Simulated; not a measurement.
# Phonon branches of hexagonal BN

BN (space group P6₃/mmc, No. 194), a = 2.523 Å and c = 9.776 Å. Frequencies computed with RPBE from force constants that density-functional perturbation theory gave on 6 × 6 × 1 wavevectors (a plane-wave cutoff of 420 eV and 12 × 12 × 2 k-points), at the computed lattice constants. The density of states beside it is slightly smoothed.

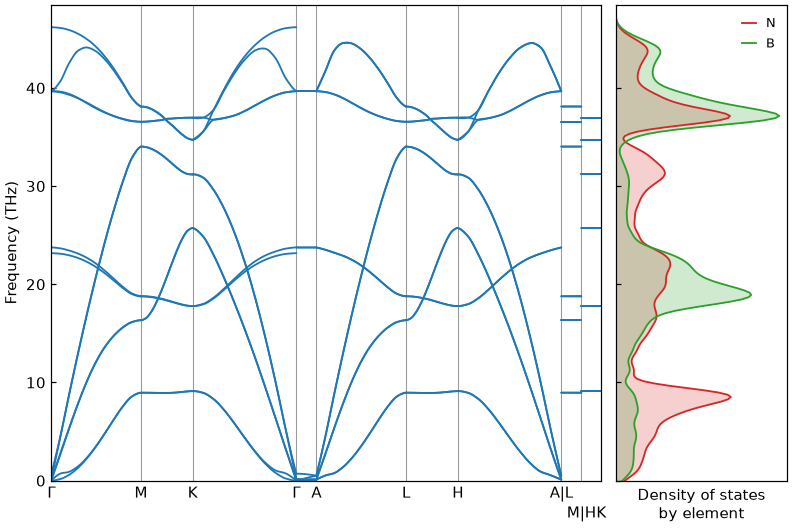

With four atoms in the primitive cell there are 12 branches, three of them acoustic. The density of states peaks near 37.14 THz; half of all modes lie below 22.30 THz. The zero-point energy comes to 151 meV per atom. Close to Γ the long-range electric field of the longitudinal optical vibrations matters: towards M the highest mode starts at 46.18 THz, while without that field no zone-centre mode would lie above 39.66 THz. The splitting depends on the direction from which Γ is reached, so some branches jump there.

Along one cell axis the force constants reach over a single cell, so the dispersion in that direction is only rough.

Run time: 61 s on 4 threads of Intel Xeon Platinum 8488C (Sapphire Rapids), shared host (DFPT phonons, RPBE, BN, 4 atoms, k-mesh 12×12×2, cutoff 420 eV, q-mesh 6×6×1).
